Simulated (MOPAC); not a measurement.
# C6H7N (SMILES Cc1cccnc1): PM6-ORG

Aim: the adiabatic ionisation energy of C6H7N at PM6-ORG, from 2 runs. 

The results are computed with MOPAC 23.2.5.

9 further runs of the same task are left out: 4 that didn't finish, 5 set aside as unsound or not needed.

**Experimental background.**

From CRC Handbook of Chemistry and Physics, for the gas at 298.15 K: heat of formation 25.4 kcal/mol.

The results are compared with them further down.

**1. The system as given**

The species is C6H7N (14 atoms), meant as a singlet with charge 0. SMILES: `Cc1cccnc1`. All atoms were displaced at random from a relaxed shape. The run starts from this shape.

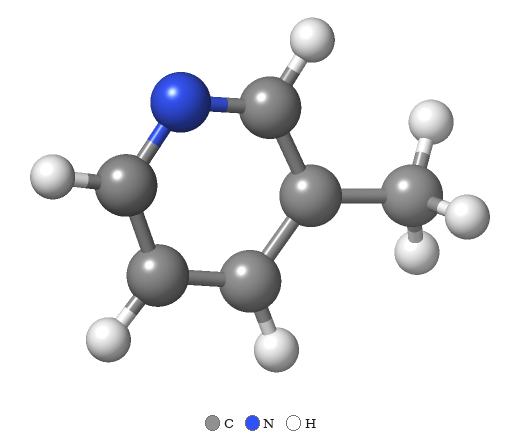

The structure, seen from a chosen angle (carbon grey, nitrogen blue, hydrogen white).

**2. A structure relaxation at PM6-ORG**

Input file calc.mop:

```
PM6-ORG DISP GRADIENTS SINGLET GNORM=0.05 MULLIK CYCLES=300 AUX(PRECISION=9) THREADS=1
optimise of C6H7N

C      0.531936 1    -1.508190 1     1.316602 1
C      0.218343 1    -0.413277 1     0.376468 1
C     -1.071178 1    -0.188766 1    -0.116905 1
C     -1.282985 1     0.855822 1    -0.970392 1
C     -0.220156 1     1.665213 1    -1.335912 1
N      1.022271 1     1.465875 1    -0.911326 1
C      1.229281 1     0.455144 1    -0.083686 1
H     -0.164262 1    -2.349622 1     1.175641 1
H      0.392922 1    -1.169933 1     2.343257 1
H      1.559543 1    -1.870186 1     1.186357 1
H     -1.874695 1    -0.806116 1     0.193889 1
H     -2.264874 1     1.055731 1    -1.381067 1
H     -0.335941 1     2.477651 1    -2.037597 1
H      2.231412 1     0.349224 1     0.258237 1
```

The run is started by

```
$ mopac calc.mop
```

calc.out:

```text
MOPAC v23.2.5
PM6-ORG CALCULATION RESULTS
[...]
 *  GNORM      - EXIT WHEN GRADIENT NORM DROPS BELOW 0.050
[...]
           Empirical Formula: C6 H7 N  =    14 atoms
      MOLECULAR POINT GROUP   :   C1
[...]
 CYCLE:     1 TIME:   0.012 TIME LEFT:  2.00D  GRAD.:    74.091 HEAT:  25.79295
[...]
 CYCLE:    30 TIME:   0.004 TIME LEFT:  2.00D  GRAD.:     0.043 HEAT:  23.24782
[...]
     SCF FIELD WAS ACHIEVED
[...]
                              SUM =         23.24782 KCAL/MOL = FINAL HEAT OF FORMATION
          TOTAL ENERGY            =       -998.29897 EV
          ELECTRONIC ENERGY       =      -4340.95223 EV
          CORE-CORE REPULSION     =       3342.65326 EV
          COSMO AREA              =        134.21 SQUARE ANGSTROMS
          COSMO VOLUME            =        124.89 CUBIC ANGSTROMS
          GRADIENT NORM           =          0.04331          =       0.01158 PER ATOM
          IONIZATION POTENTIAL    =          9.858067 EV
          HOMO LUMO ENERGIES (EV) =         -9.858  0.285
          NO. OF FILLED LEVELS    =         18
          MOLECULAR WEIGHT        =         93.1280         POINT GROUP:  C1
[...]
                             CARTESIAN COORDINATES
   1    C        0.524287055    -1.518006866     1.322906381
   2    C        0.225924389    -0.411468398     0.366012444
   3    C       -1.066657125    -0.189507832    -0.109658809
   4    C       -1.299081221     0.866565805    -0.985000414
   5    C       -0.220897742     1.673531620    -1.358354694
   6    N        1.029549050     1.476397213    -0.913558733
   7    C        1.238529747     0.454593925    -0.071787062
   8    H       -0.145959928    -2.376334575     1.190108610
   9    H        0.406521378    -1.173916708     2.359034751
  10    H        1.550787723    -1.892313065     1.222223101
  11    H       -1.888304739    -0.833021809     0.194871629
  12    H       -2.293991362     1.060914931    -1.370436254
  13    H       -0.372248010     2.512929059    -2.045754548
[...]
              NET ATOMIC CHARGES AND DIPOLE CONTRIBUTIONS
  ATOM NO.   TYPE          CHARGE      No. of ELECS.   s-Pop       p-Pop
    1          C          -0.150298        4.1503     0.97337     3.17693
    2          C          -0.054939        4.0549     1.04297     3.01197
    3          C          -0.027143        4.0271     1.03458     2.99256
    4          C          -0.126064        4.1261     1.03959     3.08648
    5          C           0.082666        3.9173     1.04435     2.87298
    6          N          -0.308290        5.3083     1.80017     3.50812
    7          C           0.072234        3.9278     1.04806     2.87971
    8          H           0.063746        0.9363     0.93625
    9          H           0.066609        0.9334     0.93339
   10          H           0.063733        0.9363     0.93627
   11          H           0.071303        0.9287     0.92870
   12          H           0.079104        0.9209     0.92090
[...]
 DIPOLE           X         Y         Z       TOTAL
 POINT-CHG.    -0.881    -1.095     0.682     1.562
 HYBRID        -0.609    -0.494     0.259     0.826
 SUM           -1.491    -1.588     0.941     2.373
[...]
 * JOB ENDED NORMALLY *
[...]
```

Wall time 0.16 s (1 thread of Arm Neoverse N1, shared host).

Steps, from the record of the run:

```tsv
step	energy from the first frame kept (eV)	largest force (eV/Å)
0	0.0000	1.4853
2	-0.0760	1.0385
4	-0.0890	0.6624
6	-0.1059	0.3781
8	-0.1085	0.2316
10	-0.1097	0.0645
12	-0.1101	0.0528
14	-0.1102	0.0227
16	-0.1103	0.0078
18	-0.1103	0.0155
20	-0.1103	0.0094
22	-0.1103	0.0148
24	-0.1104	0.0053
26	-0.1104	0.0025
28	-0.1104	0.0013
29	-0.1104	0.0009
```

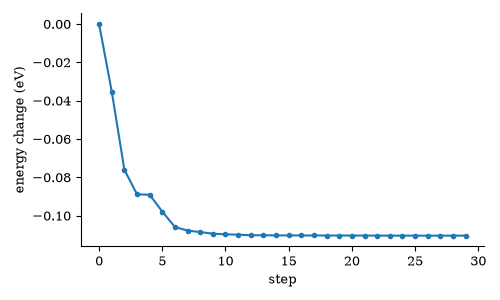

Energy along the run.

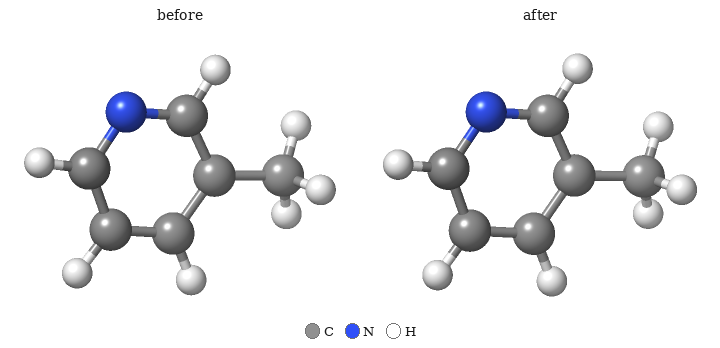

Before and after, at one scale.

After the run. Bond lengths: C1–C2 1.493 Å, C2–C3 1.395 Å, C3–C4 1.391 Å, C4–C5 1.398 Å, C5–N6 1.342 Å, C2–C7 1.403 Å, N6–C7 1.340 Å, C1–H8 1.097 Å, C1–H9 1.098 Å, C1–H10 1.097 Å, C3–H11 1.087 Å, C4–H12 1.085 Å, C5–H13 1.095 Å, C7–H14 1.097 Å. Some angles: C1–C2–C3 121.4°, C1–C2–C7 120.9°, C3–C2–C7 117.7°, C2–C3–C4 119.3°, C3–C4–C5 118.5°, C4–C5–N6 123.1°, C5–N6–C7 117.7°, C2–C7–N6 123.7°, C2–C1–H8 112.3°, C2–C1–H9 110.6°.

**3. The doublet cation: a geometry optimisation at PM6-ORG**

Input file c6h7n.mop:

```
pm6-org cycles=300 disp charge=1 gnorm=0.05 uhf doublet aux(precision=9) threads=1
C6H7N charge 1

C      0.524287 +1    -1.518007 +1     1.322906 +1
C      0.225924 +1    -0.411468 +1     0.366012 +1
C     -1.066657 +1    -0.189508 +1    -0.109659 +1
C     -1.299081 +1     0.866566 +1    -0.985000 +1
C     -0.220898 +1     1.673532 +1    -1.358355 +1
N      1.029549 +1     1.476397 +1    -0.913559 +1
C      1.238530 +1     0.454594 +1    -0.071787 +1
H     -0.145960 +1    -2.376335 +1     1.190109 +1
H      0.406521 +1    -1.173917 +1     2.359035 +1
H      1.550788 +1    -1.892313 +1     1.222223 +1
H     -1.888305 +1    -0.833022 +1     0.194872 +1
H     -2.293991 +1     1.060915 +1    -1.370436 +1
H     -0.372248 +1     2.512929 +1    -2.045755 +1
H      2.270994 +1     0.315566 +1     0.273136 +1
```

The run is started by

```
$ mopac c6h7n.mop
```

c6h7n.out:

```text
MOPAC v23.2.5
PM6-ORG CALCULATION RESULTS
[...]
 *  GNORM      - EXIT WHEN GRADIENT NORM DROPS BELOW 0.050
[...]
           Empirical Formula: C6 H7 N  =    14 atoms
      MOLECULAR POINT GROUP   :   C1
[...]
 CYCLE:     1 TIME:   0.020 TIME LEFT:  2.00D  GRAD.:   145.775 HEAT:  240.5548
[...]
 CYCLE:    50 TIME:   0.008 TIME LEFT:  2.00D  GRAD.:     0.044 HEAT:  235.4268
[...]
     SCF FIELD WAS ACHIEVED
[...]
                              SUM =        235.42680 KCAL/MOL = FINAL HEAT OF FORMATION
          TOTAL ENERGY            =       -989.13846 EV
          ELECTRONIC ENERGY       =      -4309.06472 EV
          CORE-CORE REPULSION     =       3319.92626 EV
          COSMO AREA              =        134.90 SQUARE ANGSTROMS
          COSMO VOLUME            =        125.66 CUBIC ANGSTROMS
          GRADIENT NORM           =          0.04402          =       0.01177 PER ATOM
          IONIZATION POTENTIAL    =         15.519273 EV
          ALPHA SOMO LUMO (EV)    =        -15.519 -6.558
          BETA  SOMO LUMO (EV)    =        -15.601 -8.523
          NO. OF ALPHA ELECTRONS  =         18
          NO. OF BETA  ELECTRONS  =         17
          MOLECULAR WEIGHT        =         93.1280         POINT GROUP:  C1
[...]
                             CARTESIAN COORDINATES
   1    C        0.524565520    -1.517539009     1.303174961
   2    C        0.209482285    -0.433107757     0.377113954
   3    C       -1.101841665    -0.197425775    -0.112522703
   4    C       -1.318428767     0.844406407    -0.974539429
   5    C       -0.203374485     1.681061425    -1.360370557
   6    N        1.056002985     1.487402052    -0.912268075
   7    C        1.266306969     0.480151049    -0.079585996
   8    H       -0.167951392    -2.376100206     1.235611204
   9    H        0.431853515    -1.158079059     2.350210517
  10    H        1.561300315    -1.890213786     1.219143303
  11    H       -1.926446393    -0.849282779     0.197021073
  12    H       -2.312617708     1.060053192    -1.378200070
  13    H       -0.368690742     2.525879788    -2.053706656
[...]
              NET ATOMIC CHARGES AND DIPOLE CONTRIBUTIONS
  ATOM NO.   TYPE          CHARGE      No. of ELECS.   s-Pop       p-Pop
    1          C          -0.216455        4.2165     0.98320     3.23325
    2          C           0.182251        3.8177     1.10013     2.71762
    3          C          -0.079734        4.0797     1.05014     3.02959
    4          C           0.002218        3.9978     1.07193     2.92586
    5          C           0.225098        3.7749     1.10572     2.66918
    6          N          -0.188218        5.1882     1.80263     3.38558
    7          C           0.148502        3.8515     1.10466     2.74684
    8          H           0.124303        0.8757     0.87570
    9          H           0.140721        0.8593     0.85928
   10          H           0.120924        0.8791     0.87908
   11          H           0.133208        0.8668     0.86679
   12          H           0.130658        0.8693     0.86934
[...]
 DIPOLE           X         Y         Z       TOTAL
 POINT-CHG.    -0.867    -0.680     0.525     1.221
 HYBRID        -0.568    -0.416     0.251     0.747
 SUM           -1.436    -1.096     0.776     1.966
[...]
                    (S**2)  =    0.810021
[...]
 * JOB ENDED NORMALLY *
[...]
```

Run time: 0.33 s. Hardware: 1 thread of Arm Neoverse N1, shared host.

Steps, from the record of the run:

```tsv
step	energy from the first frame kept (eV)	largest force (eV/Å)
0	0.0000	3.3529
2	-0.1806	1.3376
4	-0.2127	0.4428
6	-0.2193	0.2293
8	-0.2204	0.2437
10	-0.2218	0.0913
12	-0.2220	0.0694
14	-0.2222	0.0185
16	-0.2222	0.0117
18	-0.2222	0.0071
20	-0.2223	0.0084
22	-0.2223	0.0032
24	-0.2223	0.0052
26	-0.2223	0.0022
28	-0.2223	0.0023
30	-0.2223	0.0018
32	-0.2223	0.0058
34	-0.2223	0.0027
36	-0.2223	0.0015
38	-0.2223	0.0022
40	-0.2223	0.0018
42	-0.2224	0.0092
44	-0.2224	0.0016
46	-0.2224	0.0031
48	-0.2224	0.0012
49	-0.2224	0.0009
```

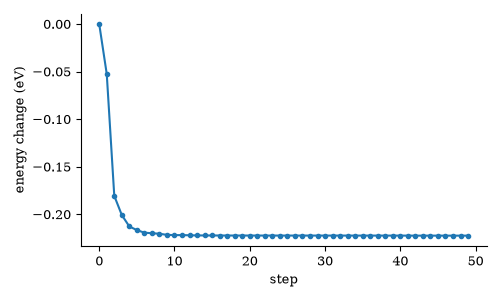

Energy along the run.

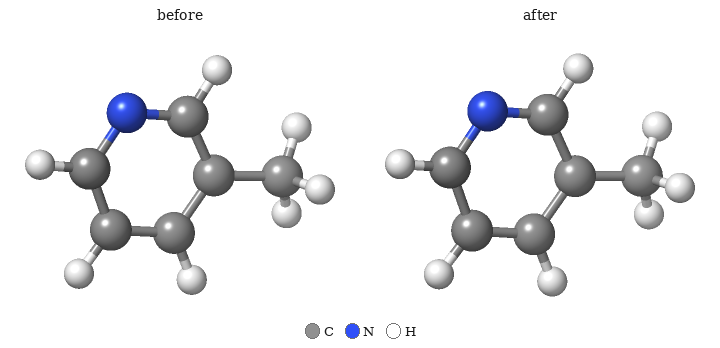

Before and after, at one scale.

After the run. Bond lengths: C1–C2 1.460 Å, C2–C3 1.419 Å, C3–C4 1.369 Å, C4–C5 1.446 Å, C5–N6 1.351 Å, C2–C7 1.470 Å, N6–C7 1.324 Å, C1–H8 1.105 Å, C1–H9 1.111 Å, C1–H10 1.105 Å, C3–H11 1.096 Å, C4–H12 1.094 Å, C5–H13 1.105 Å, C7–H14 1.107 Å. Some angles: C1–C2–C3 122.8°, C1–C2–C7 120.2°, C3–C2–C7 117.0°, C2–C3–C4 119.3°, C3–C4–C5 119.1°, C4–C5–N6 123.2°, C5–N6–C7 117.8°, C2–C7–N6 123.7°, C2–C1–H8 113.8°, C2–C1–H9 109.8°.

**4. What came out**

Level: PM6-ORG.

| quantity | value |
| --- | --- |
| run 1, PM6-ORG: total energy at the end | -36.68681 Eh |
| run 1, PM6-ORG: dipole moment | 2.37 D |
| run 1, PM6-ORG: HOMO energy | -9.86 eV |
| run 1, PM6-ORG: LUMO energy | 0.28 eV |
| run 1, PM6-ORG: HOMO–LUMO gap | 10.14 eV |
| run 1, PM6-ORG: dispersion energy | -107.19 kJ/mol |
| run 1, PM6-ORG: heat of formation | 23.2 kcal/mol |
| doublet cation: total energy at the end | -36.35017 Eh |
| doublet cation: HOMO energy (over α and β) | -15.52 eV |
| doublet cation: LUMO energy (over α and β) | -8.52 eV |
| doublet cation: dispersion energy | -102.78 kJ/mol |
| doublet cation: heat of formation | 235.4 kcal/mol |
| doublet cation: ⟨S²⟩ | 0.810 |
| adiabatic ionisation energy (to the doublet cation, no zero-point term) | 9.201 eV |

What this shows: The adiabatic ionisation energy (to the doublet cation, no zero-point term) is 9.20 eV (888 kJ/mol). The optimisation (run 1, PM6-ORG) took 29 steps and changed the energy by -0.110 eV. The measured heat of formation at 298 K is 25.4 kcal/mol (CRC Handbook of Chemistry and Physics); the method is off by -2.2 kcal/mol. The optimisation (doublet cation) took 49 steps and changed the energy by -0.222 eV.
